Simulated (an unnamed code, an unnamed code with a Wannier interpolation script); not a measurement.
# RbCaH3 (Pm-3m): what limits a Wannier interpolation of GW

Wanted: errors and cost of interpolated bands of RbCaH3 (Pm-3m) under coarser or faulty settings.

Program: the unnamed code. Level of theory: maximally localised Wannier functions, LDA, plane waves, PAW. Results are calculated unless marked as measured.

### Step 1. The starting structure

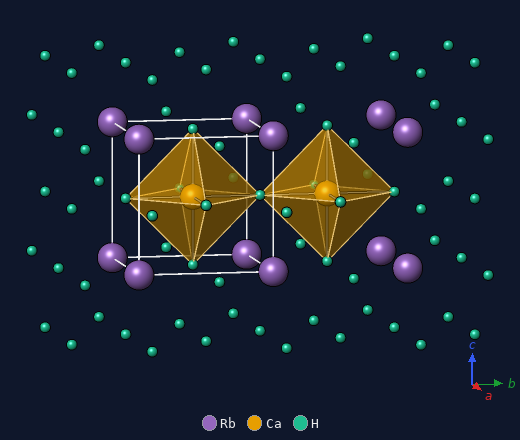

The cell as given, slightly off an axis (rubidium purple, calcium orange, hydrogen teal). 1×2×1 cells are drawn. Some periodic images of atoms are drawn too.

As a file:

```cif
data_structure
_symmetry_space_group_name_H-M 'Pm-3m'
_symmetry_Int_Tables_number 221
_cell_length_a 4.5470
_cell_length_b 4.5470
_cell_length_c 4.5470
_cell_angle_alpha 90.000
_cell_angle_beta 90.000
_cell_angle_gamma 90.000
_cell_volume 94.01
loop_
_atom_site_label
_atom_site_type_symbol
_atom_site_symmetry_multiplicity
_atom_site_Wyckoff_symbol
_atom_site_fract_x
_atom_site_fract_y
_atom_site_fract_z
_atom_site_occupancy
Rb1 Rb 1 a 0.00000 0.00000 0.00000 1
Ca1 Ca 1 b 0.50000 0.50000 0.50000 1
H1 H 3 c 0.00000 0.50000 0.50000 1
```

The cell and positions come from the Crystallography Open Database and are kept as given unless a step says otherwise. The default PAW set here is soft_2. Its files were made with PBE.

### Step 2. Wannier model on 8×8×8

Localised functions give a small Hamiltonian that interpolates between mesh points at no cost.

Input file input.yaml:

```yaml
crystal:
  lattice:
    - [4.547, 0.0, 0.0]
    - [0.0, 4.547, 0.0]
    - [0.0, 0.0, 4.547]
  atoms:
    - { symbol: Rb, position: [0.0, 0.0, 0.0] }
    - { symbol: Ca, position: [0.5, 0.5, 0.5] }
    - { symbol: H, position: [0.0, 0.5, 0.5] }
    - { symbol: H, position: [0.5, 0.0, 0.5] }
    - { symbol: H, position: [0.5, 0.5, 0.0] }
kpoints:
  mp_grid: { grid: [4, 4, 4] }
hamiltonian:
  xc: lda
scf:
  occupations: { method: fixed }
  n_extra_bands: 50
output:
  wannier:
    kmesh: [8, 8, 8]
    projections:
      - { species: Ca, l: s, shell: 4 }
      - { species: H, l: s, shell: 1 }
      - { species: Rb, l: s, shell: 5 }
    minimise: true
    write_hr: true
    seedname: w
    conv_tol: 1.0e-07
    max_iter: 4000
    disentanglement:
      window: [-1.14, 19.08]
      frozen_window: [-1.14, 5.95]
      conv_tol: 1.0e-08
```

Run with:

```console
> dft run input.yaml --threads 4 --pin off --max-ram 18432MiB --backend cpu --events-out ev --progress --plain --runs-dir out
```

Numbers of over 12 decimals in the logs are rounded to 6 here.

Log:

```text
scf.n_extra_bands = 50 over 11 filled bands (N_el = 22.0): the run solves 61 bands
Engine: dft, aarch64-unknown-linux-gnu
Pseudopotentials: kind: paw
Pseudopotential: Rb, paw, valence charge 9, recommended cutoff 420 eV (normal), Rb.paw
Pseudopotential: Ca, paw, valence charge 10, recommended cutoff 420 eV (normal), Ca.paw
Pseudopotential: H, paw, valence charge 1, recommended cutoff 420 eV (normal), H.paw
Functional definition: SPW92
  exchange = slater_x
  correlation = pw_c
Crystal: 5 atoms, lattice volume = 94.010 Å³
Basis set: ecut = 420 eV, 1839 PW (Γ)
Bands: 61, of which v1, the nominal top of the filled ones, is band 11 counted from 1 (10 counted from 0)
Symmetry: 48 space group operations
Space group: Pm-3m (ITA 221), of the structure as read, at distance tolerance 4.5e-5 Å
k-points: 10 of 64
Non-local potential: Rb, projectors of the file, l = 0: 3, l = 1: 2, l = 2: 2
Non-local potential: Ca, projectors of the file, l = 0: 3, l = 1: 2, l = 2: 2
Non-local potential: H, projectors of the file, l = 0: 2, l = 1: 1
PAW form: soft (Blöchl's): semilocal exchange-correlation on the pseudo side does not see the compensation charge
PAW frozen core: Rb, regenerated for the run's functional, and the local potential with it (the file was generated under x = pbe(κ = 0.804, μ = 0.219515), c = pbe(β = 0.066725))
PAW frozen core: Ca, regenerated for the run's functional, and the local potential with it (the file was generated under x = pbe(κ = 0.804, μ = 0.219515), c = pbe(β = 0.066725))
PAW one-centre angular grid: Rb, 110 points (default); XC on 64 Gauss nodes
PAW one-centre angular grid: Ca, 110 points (default); XC on 64 Gauss nodes
PAW one-centre angular grid: H, 110 points (default); XC on 64 Gauss nodes
Initial density: superposition of atomic densities (neutral atoms: chi_scale 0, normalization atom), corrected by the library's trained network
Initial wavefunctions: pseudopotential atomic-orbital guess
Functional: x = slater, c = lda
SCF iter   1: F=—  HF=-4992.321702 eV  |F-HF|=—  |Δ(HF+E_count)|=         —  Δρ=1.08e-2  dr2=9.79e-2  ethr=1.77e-3  ⟨swp⟩=4.8  Hψ=2257  notcnv=0  defer=458
preconditioner: auto → Resta (q_TF=auto, 2.142 Å⁻¹)  ε∞=1.3  [insulator: Δε(μ)=2.760 eV  Ē_g=24.307 eV  n_scr=18 (ndim 8)  ℏωp=13.3 eV  f_vac=0.000  ε∞_Penn≈1.3]
SCF iter   2: F=—  HF=-4992.289886 eV  |F-HF|=—  |Δ(HF+E_count)|=   3.18e-2  Δρ=3.24e-3  dr2=8.15e-3  ethr=4.45e-4  ⟨swp⟩=1.0  Hψ=710  notcnv=0  defer=437
SCF iter   3: F=—  HF=-4992.287208 eV  |F-HF|=—  |Δ(HF+E_count)|=   2.68e-3  Δρ=4.93e-4  dr2=1.20e-4  ethr=3.70e-5  ⟨swp⟩=2.0  Hψ=236  notcnv=0  defer=470
SCF iter   4: F=—  HF=-4992.287198 eV  |F-HF|=—  |Δ(HF+E_count)|=   9.98e-6  Δρ=8.67e-5  dr2=2.86e-6  ethr=5.47e-7  ⟨swp⟩=2.2  Hψ=281  notcnv=0  defer=440
SCF iter   5: F=—  HF=-4992.287200 eV  |F-HF|=—  |Δ(HF+E_count)|=   1.33e-6  Δρ=6.40e-6  dr2=3.08e-8  ethr=1.30e-8  ⟨swp⟩=2.1  Hψ=219  notcnv=0  defer=430
SCF iter   6: F=-4992.287200 eV  HF=-4992.287200 eV  |F-HF|=7.81e-10  |Δ(HF+E_count)|=   1.97e-9  Δρ=1.81e-6  dr2=1.80e-9  ethr=1.40e-10  ⟨swp⟩=11.5  Hψ=5062  notcnv=0
SCF 1 converged in 6 iterations: F = -4992.287200 eV  dr2 = 1.80e-9
[...]
NSCF: frozen V_eff on 38 k-points
the Wannier pass solved 38 of the 512 points of its mesh, and has the states at the others by symmetry: states obtained by the crystal's operations at points that were solved too leave a residual of 4.33e-13 eV (read by the count's bands and the next), within 5.56e-6 eV
SCF converged after 6 iterations
Free energy (F): -4992.287200 eV
Harris-Foulkes:  -4992.287200 eV  (|F-HF|=7.81e-10)
Internal energy: -4992.287200 eV  (E = F + TS)
E sigma→0 (E₀):  -4992.287200 eV
Fermi energy:    1.816937 eV
--- Per-component energies (eV) ---
  E_band       = -263.941780
  E_kinetic    = 507.691033
  E_local      = -1423.445531  (includes V_loc(G=0)·N_el)
  E_nonlocal   = 247.906737
  E_hartree    = 425.432267
  E_xc         = -289.776037
  E_vxc        = -339.666405  (∫ρ·V_xc dr)
  E_paw        = -3340.979524  (= ΣΔE_a)
  E_vpaw       = -107.288055  (= ΣTr[D̂ρ^β])
  E_aug_tail   = -0.003221  (compensation charges beyond the density's cutoff)
  E_ewald      = -1119.667348
  E_core_change = 0.554425  (= ΣΔE_core)
  E_smearing   = -0.000000  (= −TS)
  E_closure    = -0.000000  (closes the sum)
  Σ components = -4992.287200   (vs F -4992.287200, Δ=0.00e0)
--- Band table (eV; the first three rows and the last of 10) ---
  k-point 0: bands = [... 7 lower, -7.4934, -0.9890, 1.4524, 1.4524, 7.7174, 7.7174, 7.7174, 9.0294, ... 46 higher]
  k-point 1: bands = [... 7 lower, -7.4870, -0.4996, 1.4548, 1.5697, 7.4469, 7.4469, 7.7243, 7.8558, ... 46 higher]
  k-point 2: bands = [... 7 lower, -7.4806, 0.3015, 1.0873, 1.6989, 7.2321, 7.2321, 7.5067, 7.8343, ... 46 higher]
  k-point 9: bands = [... 7 lower, -7.6195, 1.6197, 1.6197, 1.6197, 6.0406, 6.0406, 6.0406, 7.2907, ... 46 higher]
Wannier search: line search 1 of at most 4000: gauge-dependent spread (as the search counts it) 18.2844254 Å², largest recent change 1.6e1 Å² and fall left 8.7e-1 Å² against conv_tol 1.0e-7 Å², 0 stops escaped
```

Elapsed: 15 s, on 4 threads of Arm Neoverse V1, shared host; peak memory 1.2 GiB.

Reading the cycles: dr2 is the Hartree energy of the density residual (eV), the measure of convergence; HF is the Harris–Foulkes estimate of the energy, which meets the free energy F at convergence.

Numbers from this step:

```yaml
gauge_invariant_spread: 18.32 Å²
diagonal_spread: 0.8399 Å²
off_diagonal_spread: 0.5325 Å²
total_spread: 19.70 Å²
least_projectability: 9.27e-7
localisation_steps: 23
disentanglement_steps: 257
r_m_s_interpolation_error: 0.004233 eV
r_m_s_error_near_the_gap: 0.004394 eV
```

Near the gap the model misses directly solved bands by 4.4 meV r.m.s. and by 29 meV at most in the window tested. This tests the starting bands, not the corrections carried with them.

### Step 3. Wannier model on 4×4×4

Edit input.yaml of step 2 so:

```diff
@@ -20,3 +20,3 @@
   wannier:
-    kmesh: [8, 8, 8]
+    kmesh: [4, 4, 4]
     projections:
```

Log:

```text
scf.n_extra_bands = 50 over 11 filled bands (N_el = 22.0): the run solves 61 bands
[... 8 set-up lines as in the run before ...]
Crystal: 5 atoms, lattice volume = 94.010 Å³
Basis set: ecut = 420 eV, 1839 PW (Γ)
Bands: 61, of which v1, the nominal top of the filled ones, is band 11 counted from 1 (10 counted from 0)
[... 2 set-up lines as in the run before ...]
k-points: 10 of 64
[... 7 set-up lines as in the run before ...]
[...]
SCF converged after 6 iterations
Free energy (F): -4992.287200 eV
Harris-Foulkes:  -4992.287200 eV  (|F-HF|=7.81e-10)
Internal energy: -4992.287200 eV  (E = F + TS)
E sigma→0 (E₀):  -4992.287200 eV
Fermi energy:    1.816937 eV
--- Per-component energies (eV) ---
  E_band       = -263.941780
  E_kinetic    = 507.691033
  E_local      = -1423.445531  (includes V_loc(G=0)·N_el)
  E_nonlocal   = 247.906737
  E_hartree    = 425.432267
  E_xc         = -289.776037
  E_vxc        = -339.666405  (∫ρ·V_xc dr)
  E_paw        = -3340.979524  (= ΣΔE_a)
  E_vpaw       = -107.288055  (= ΣTr[D̂ρ^β])
  E_aug_tail   = -0.003221  (compensation charges beyond the density's cutoff)
  E_ewald      = -1119.667348
  E_core_change = 0.554425  (= ΣΔE_core)
  E_smearing   = -0.000000  (= −TS)
  E_closure    = -0.000000  (closes the sum)
  Σ components = -4992.287200   (vs F -4992.287200, Δ=0.00e0)
--- Band table (eV; the first three rows and the last of 10) ---
  k-point 0: bands = [... 7 lower, -7.4934, -0.9890, 1.4524, 1.4524, 7.7174, 7.7174, 7.7174, 9.0294, ... 46 higher]
  k-point 1: bands = [... 7 lower, -7.4870, -0.4996, 1.4548, 1.5697, 7.4469, 7.4469, 7.7243, 7.8558, ... 46 higher]
  k-point 2: bands = [... 7 lower, -7.4806, 0.3015, 1.0873, 1.6989, 7.2321, 7.2321, 7.5067, 7.8343, ... 46 higher]
  k-point 9: bands = [... 7 lower, -7.6195, 1.6197, 1.6197, 1.6197, 6.0406, 6.0406, 6.0406, 7.2907, ... 46 higher]
Error: <dir> a combination of the trial orbitals is all but absent from the optimal subspace at ik = 42: its weight there is 1.1e-15 of the largest combination's or less, which the computation cannot tell from zero, so that the projections give no starting gauge (the trial orbitals are those of output.wannier.projections, and ik = 42 is k-point 43 of the .win and .amn files); move output.wannier.disentanglement.frozen_window, whose bands are always kept in the subspace
```

Run time: 3.6 s. Hardware: 4 threads; peak memory 0.38 GiB.

The run ended with an error after its SCF cycle had converged; no result of it is taken.

The program's message: “Error: <dir> a combination of the trial orbitals is all but absent from the optimal subspace at ik = 42: its weight there is 1.1e-15 of the largest combination's or less, which the computation cannot …”

### Step 4. A faulty Wannier input

Edit input.yaml of step 3 so:

```diff
@@ -31,4 +31,4 @@
     disentanglement:
-      window: [-1.14, 19.08]
-      frozen_window: [-1.14, 5.95]
+      window: [-1.14, 4.75]
+      frozen_window: [-1.14, 4.55]
       conv_tol: 1.0e-08
```

Log:

```text
scf.n_extra_bands = 50 over 11 filled bands (N_el = 22.0): the run solves 61 bands
[... 8 set-up lines as in the run before ...]
Crystal: 5 atoms, lattice volume = 94.010 Å³
Basis set: ecut = 420 eV, 1839 PW (Γ)
Bands: 61, of which v1, the nominal top of the filled ones, is band 11 counted from 1 (10 counted from 0)
[... 2 set-up lines as in the run before ...]
k-points: 10 of 64
[... 7 set-up lines as in the run before ...]
[...]
NSCF: frozen V_eff on 13 k-points
the Wannier pass solved 13 of the 64 points of its mesh, and has the states at the others by symmetry: states obtained by the crystal's operations at points that were solved too leave a residual of 4.59e-13 eV (read by the count's bands and the next), within 4.17e-6 eV
SCF converged after 6 iterations
Free energy (F): -4992.287200 eV
Harris-Foulkes:  -4992.287200 eV  (|F-HF|=7.81e-10)
Internal energy: -4992.287200 eV  (E = F + TS)
E sigma→0 (E₀):  -4992.287200 eV
Fermi energy:    1.816937 eV
--- Per-component energies (eV) ---
  E_band       = -263.941780
  E_kinetic    = 507.691033
  E_local      = -1423.445531  (includes V_loc(G=0)·N_el)
  E_nonlocal   = 247.906737
  E_hartree    = 425.432267
  E_xc         = -289.776037
  E_vxc        = -339.666405  (∫ρ·V_xc dr)
  E_paw        = -3340.979524  (= ΣΔE_a)
  E_vpaw       = -107.288055  (= ΣTr[D̂ρ^β])
  E_aug_tail   = -0.003221  (compensation charges beyond the density's cutoff)
  E_ewald      = -1119.667348
  E_core_change = 0.554425  (= ΣΔE_core)
  E_smearing   = -0.000000  (= −TS)
  E_closure    = -0.000000  (closes the sum)
  Σ components = -4992.287200   (vs F -4992.287200, Δ=0.00e0)
--- Band table (eV; the first three rows and the last of 10) ---
  k-point 0: bands = [... 7 lower, -7.4934, -0.9890, 1.4524, 1.4524, 7.7174, 7.7174, 7.7174, 9.0294, ... 46 higher]
  k-point 1: bands = [... 7 lower, -7.4870, -0.4996, 1.4548, 1.5697, 7.4469, 7.4469, 7.7243, 7.8558, ... 46 higher]
  k-point 2: bands = [... 7 lower, -7.4806, 0.3015, 1.0873, 1.6989, 7.2321, 7.2321, 7.5067, 7.8343, ... 46 higher]
  k-point 9: bands = [... 7 lower, -7.6195, 1.6197, 1.6197, 1.6197, 6.0406, 6.0406, 6.0406, 7.2907, ... 46 higher]
Error: output.wannier: at mesh point 0 (counted from 0) output.wannier.disentanglement.window holds 3 states for 5 functions, beside 0 of inner shells that are left out. Raise the window's top, and output.wannier.disentanglement.top_band where it is typed. No Wannier file is written
```

The job ended after 2.9 s (4 threads; peak memory 0.38 GiB).

The self-consistent loop converged; the step after it was not made. The program's words: output.wannier: at mesh point 0 (counted from 0) output.wannier.disentanglement.window holds 3 states for 5 functions, beside 0 of inner shells that are left out. Raise the window's top, and output.wannier.disentanglement.top_band where it is typed. No Wannier file is written

The fault put into this input: an outer window with too few states.

### Step 5. G0W0: 4×4×4 mesh, 353 empty bands, screening to 140 eV

Now the one-shot GW correction: screening in the RPA, then the self-energy of the levels asked for.

This step: G0W0 on LDA, plane waves, PAW.

input.yaml, the sections that differ from step 4:

```yaml
scf:
  occupations: { method: fixed }
gw:
  n_empty_bands: 353
  ecut_chi: 140.0
  qp_bands: [v3, c1]
  screening: { model: contour_deformation }
# crystal, kpoints, hamiltonian: as in step 4
# output: removed
```

Log:

```text
[...]
Crystal: 5 atoms, lattice volume = 94.010 Å³
Basis set: ecut = 420 eV, 1839 PW (Γ)
Bands: 16, of which v1, the nominal top of the filled ones, is band 11 counted from 1 (10 counted from 0)
[... 1 set-up line as in the run before ...]
[...]
k-points: 10 of 64
[...]
2    12      7.2321    -6.1722    -5.2524   -13.2541  0.7615     9.1685     9.0617  root ?
[...]
9     9      1.6198   -14.1703     2.1700   -10.5170  0.7531     0.0818     0.1364  root
     9    10      1.6198   -14.1703     2.1700   -10.5170  0.7531     0.0818     0.1364  root
     9    11      1.6198   -14.1703     2.1700   -10.5170  0.7531     0.0818     0.1364  root
     9    12      6.0407    -5.5032    -4.3005   -11.2278  0.7884     7.5097     7.4648  root
[key lines of the parts left out:]
SCF converged after 6 iterations
Free energy (F): -4992.287200 eV
Fermi energy:    1.816957 eV
```

The job ended after 62 s (4 threads; peak memory 1.1 GiB; 3.9 min of CPU time).

The G0W0 gap on the mesh is 5.511 eV.

### Step 6. G0W0: 2×2×2 mesh, 353 empty bands, screening to 140 eV

Edit input.yaml of step 5 so:

```diff
@@ -12,3 +12,3 @@
 kpoints:
-  mp_grid: { grid: [4, 4, 4] }
+  mp_grid: { grid: [2, 2, 2] }
 hamiltonian:
```

Log:

```text
[...]
Crystal: 5 atoms, lattice volume = 94.010 Å³
Basis set: ecut = 420 eV, 1839 PW (Γ)
Bands: 16, of which v1, the nominal top of the filled ones, is band 11 counted from 1 (10 counted from 0)
[... 1 set-up line as in the run before ...]
[...]
k-points: 4 of 8
[...]
2    11      1.8215   -14.9024     2.4554   -11.0450  0.7373     0.3538     0.4195  root
     2    12      4.7414    -4.2045    -4.0006    -9.2005  0.7835     5.7634     5.7368  root
     3     9      1.6239   -14.3984     2.4821   -10.5193  0.7355     0.1602     0.2269  root
     3    10      1.6239   -14.3984     2.4821   -10.5193  0.7355     0.1602     0.2269  root
     3    11      1.6239   -14.3984     2.4821   -10.5193  0.7355     0.1602     0.2269  root
     3    12      6.0192    -5.4797    -4.5091   -11.2841  0.7682     7.3682     7.3145  root
[key lines of the parts left out:]
SCF converged after 6 iterations
Free energy (F): -4992.193460 eV
Fermi energy:    1.821473 eV
```

Run time: 9.3 s. Hardware: 4 threads; peak memory 1.1 GiB.

The G0W0 gap on the mesh is 5.262 eV.

### Step 7. G0W0: 4×4×4 mesh, 164 empty bands, screening to 84 eV, plasmon pole

input.yaml, the sections that differ from step 6:

```yaml
kpoints:
  mp_grid: { grid: [4, 4, 4] }
gw:
  n_empty_bands: 164
  ecut_chi: 84
  qp_bands: [v3, c1]
  screening: { model: godby_needs }
# crystal, hamiltonian, scf: as in step 6
```

Log:

```text
[...]
Crystal: 5 atoms, lattice volume = 94.010 Å³
Basis set: ecut = 420 eV, 1839 PW (Γ)
Bands: 16, of which v1, the nominal top of the filled ones, is band 11 counted from 1 (10 counted from 0)
[... 1 set-up line as in the run before ...]
[...]
k-points: 10 of 64
[...]
1    12      7.4469    -6.2969    -5.1088   -13.5573  0.7853     9.6664     9.5986  root
[...]
9     9      1.6198   -14.1703     2.2373   -10.5170  0.7768     0.1807     0.2037  root
     9    10      1.6198   -14.1703     2.2373   -10.5170  0.7768     0.1807     0.2037  root
     9    11      1.6198   -14.1703     2.2373   -10.5170  0.7768     0.1807     0.2037  root
     9    12      6.0407    -5.5032    -4.1434   -11.2278  0.8086     7.6524     7.6220  root
[key lines of the parts left out:]
SCF converged after 6 iterations
Free energy (F): -4992.287200 eV
Fermi energy:    1.816957 eV
```

Elapsed: 17 s, on 4 threads; peak memory 0.54 GiB.

The G0W0 gap on the mesh is 5.501 eV.

### Step 8. Interpolated results

Times are wall times on 4 threads of Arm Neoverse V1, shared host, good to a factor of about two.

```
GW mesh  empty bands  cutoff (eV)            frequency  gap on mesh (eV)  gap over zone (eV)  direct gap (eV)  valence width (eV)  GW time
  4×4×4          353          140  contour deformation             5.511               5.511            5.558               2.623     62 s
  2×2×2          353          140  contour deformation             5.262               5.270            5.330               2.756    9.3 s
  4×4×4          164           84         plasmon pole             5.501               5.501            5.553               2.898     17 s
```

### Step 9. What came out

* 4×4×4 mesh, 353 empty bands, screening to 140 eV: 5.51 eV
* 2×2×2 mesh, 353 empty bands, screening to 140 eV: 5.27 eV
* 4×4×4 mesh, 164 empty bands, screening to 84 eV, plasmon pole: 5.50 eV

**Reading.** The largest change, −0.24 eV in the gap over the zone, comes with 2×2×2 mesh, 353 empty bands, screening to 140 eV. The first run is a reference, not a converged one, and where a row moves several settings no single cause can be named. Rows on another GW mesh add that mesh's corrections to the bands of the one model. With 2×2×2 mesh, 353 empty bands, screening to 140 eV the gap over the zone moves by −0.24 eV and that on the mesh by −0.25 eV. With 4×4×4 mesh, 164 empty bands, screening to 84 eV, plasmon pole the gap over the zone moves by −0.01 eV and that on the mesh by −0.01 eV. Gaps over the zone and on the mesh differ where an edge lies off the mesh, or where a GW run starts from another density: the starting gap over the zone is 2.933 eV, on the GW meshes it is 2.933 eV and 2.920 eV. This is the ideal cubic cell; many perovskites, halides above all, are cubic only on average, and local tilts or off-centring can widen the gap. The many-body steps are scalar-relativistic: spin-orbit coupling is not in them.

[Paths, hosts, dates, memory and timing lines, banners, echoed tables and standing remarks are left out of the program output.]

[Logs are printed without paths, hosts, clocks, repeated set-up lines and the standing remarks that a program may print on its own settings, such as how far it seeks lower states.]

[Runs of the session that timed out or met a known fault of the program may be left out.]

[Hosts, paths, dates, database ids (printed as entryN), source tags and the programs' standing remarks are cut or masked in the printed files.]
